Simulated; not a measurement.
**SiH₂ (singlet): trial inputs and their diagnosis at angle H2–Si1–H3 = 180.0°**

2 inputs are run for SiH₂ (singlet) as typed; the log has to tell whether the result can be used and what must change.

Program: an electronic-structure code, Gaussian basis. Level of theory: the settings change from run to run. These are calculated values, not measurements.

**1. The geometry**

The geometry derives from a PBE0/def2-TZVP stationary point (not a proven minimum). One angle is set to the value named; bond lengths are kept.

3 atoms, charge 0, spin multiplicity 1.

Atoms are counted from 1 here; the program's logs count them from 0.

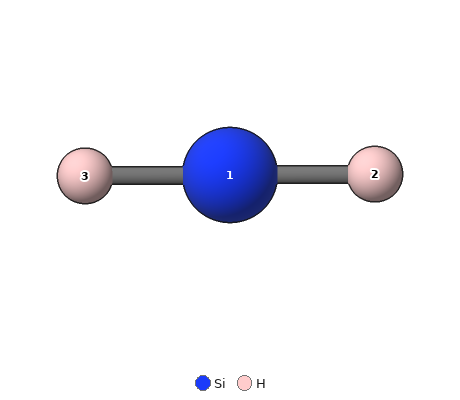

The structure; silicon blue, hydrogen pink; atoms are numbered from 1 in the order of the file.

**2. Input 1**

File in.yaml:

```yaml
crystal:
  periodic: [false, false, false]
  atoms:
    - {symbol: Si, position_ang: [0.000000, 0.000000, 0.000000]}
    - {symbol: H, position_ang: [0.000000, 0.000000, -1.525537]}
    - {symbol: H, position_ang: [0.000000, 0.000000, 1.525537]}
basis:
  gaussian: {orbitals: def2-SVPD}
hamiltonian: {xc: pbe0}
correlation: {method: fic_mrcisd_q, electrons: outside_noble_gas, active_space: {window: {electrons: 2, orbitals: 2}}}
scf: {omitted_lower_state_checks: [cluster_reference]}
```

Run with:

```sh
$ dft run in.yaml --threads 1 --pin off --events-out ev --progress --plain --max-ram 2393MiB
```

The log of the run:

```text
Error: invalid value for `correlation.active_space`: it starts from restricted Hartree–Fock orbitals; set hamiltonian.xc: hf without magnetization.spin_polarized
```

It took 0.03 s on 1 thread of Intel Xeon 6975P-C, shared host.

**Diagnosis.** The run was refused. An active space is asked on a functional's orbitals. Fix: start from Hartree-Fock.

**3. Input 2**

File in.yaml:

```yaml
crystal:
  periodic: [false, false, false]
  atoms:
    - {symbol: Si, position_ang: [0.000000, 0.000000, 0.000000]}
    - {symbol: H, position_ang: [0.000000, 0.000000, -1.525537]}
    - {symbol: H, position_ang: [0.000000, 0.000000, 1.525537]}
basis:
  gaussian: {orbitals: cc-pVDZ}
correlation: {method: fic_mrcisd_q, electrons: valence, active_space: {window: {electrons: 2, orbitals: 200}}}
scf: {omitted_lower_state_checks: [cluster_reference]}
```

Same command.

The log of the run:

```text
Functional definition: HF
  name "HF"
  cite "Fock, Z. Phys. 61, 126 (1930) doi:10.1007/BF01340294"
  parent pbe
  exchange = exact_x
  correlation = 0
these checks for a lower state are left out or cut short: cluster_reference
269 factors; integrals over basis functions are off by at most 1.3e-3 eV
mean field evaluation 1: about -7888.0290 eV, gradient 7.5e0 eV
mean field evaluation 2: about -7888.0292 eV, gradient 7.5e0 eV
mean field evaluation 4: about -7888.3809 eV, gradient 2.7e-1 eV
mean field evaluation 8: about -7888.3813 eV, gradient 3.3e-4 eV
mean field evaluation 16: about -7888.3813 eV, gradient 2.2e-6 eV
mean field -7888.38126330 eV, -289.8926644894 hartree, gradient 1.4e-6 eV, S^2 0.000000; 2 other end points of the search recorded, 0 dependent functions left out; unrestricted orbitals would lower it
reference -7888.38126330 eV, -289.8926644894 hartree; 8, 8 occupied and 20, 20 virtual orbitals, 269 factors
Error: 2 electrons in 200 orbitals form no window around the highest filled level of the reference
```

It took 0.12 s on 1 thread of Intel Xeon 6975P-C, shared host.

What is wrong: The run stopped with an error. The active window can't be built from these electrons and orbitals. Fix: choose counts that fit the spin, the electrons and the basis.

**4. How the runs ended**

| input | level | ended | cause | time |
| --- | --- | --- | --- | --- |
| 1 | MRCISD+Q(2,2)/def2-SVPD | refused | an active space is asked on a functional's orbitals | 0.03 s |
| 2 | MRCISD+Q(2,200)/cc-pVDZ | stopped by an error | the active window can't be built from these electrons and orbitals | 0.12 s |

1 refused, 1 stopped by an error.
